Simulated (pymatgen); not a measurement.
# Powder pattern of HoNi₂B₂C

HoNi₂B₂C in the tetragonal space group I4/mmm, with a = 3.530 Å and c = 10.383 Å (computed by DFT). This is a computed pattern, not a measured one: kinematic neutron intensities for neutrons of 2.0775 Å from 0° to 80°, with the atoms at rest, nuclear scattering alone. Lines under 0.5 % of the strongest are left out.

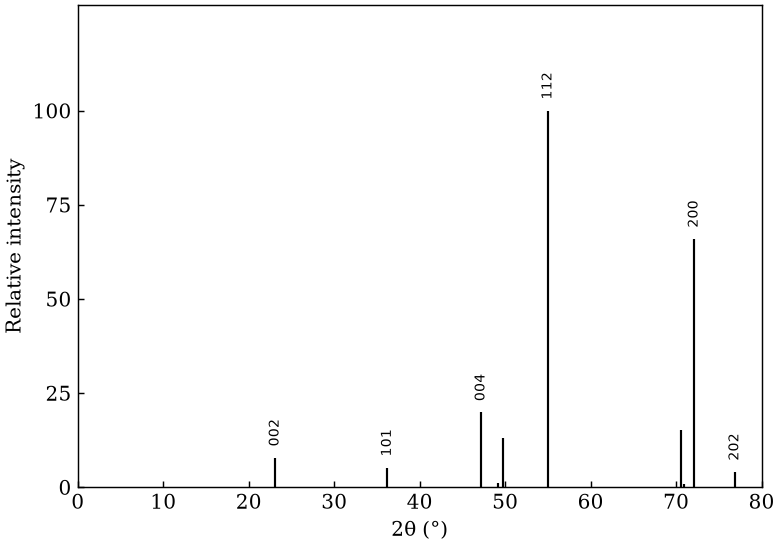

The strongest line is (112) at 2θ = 55.00°, which by Bragg's law belongs to a spacing of 2.249 Å. The next strongest, (200) at 72.11°, reaches 66 % of it. Towards low angles the pattern ends with (002) at 23.08°, from planes 5.191 Å apart. No line with an odd h + k + l appears, since the cell is body-centred.

Cost of the run (pymatgen, neutron powder pattern, HoNi2B2C): 1.3 s of wall time on 1 thread of Arm Neoverse V2, shared host.
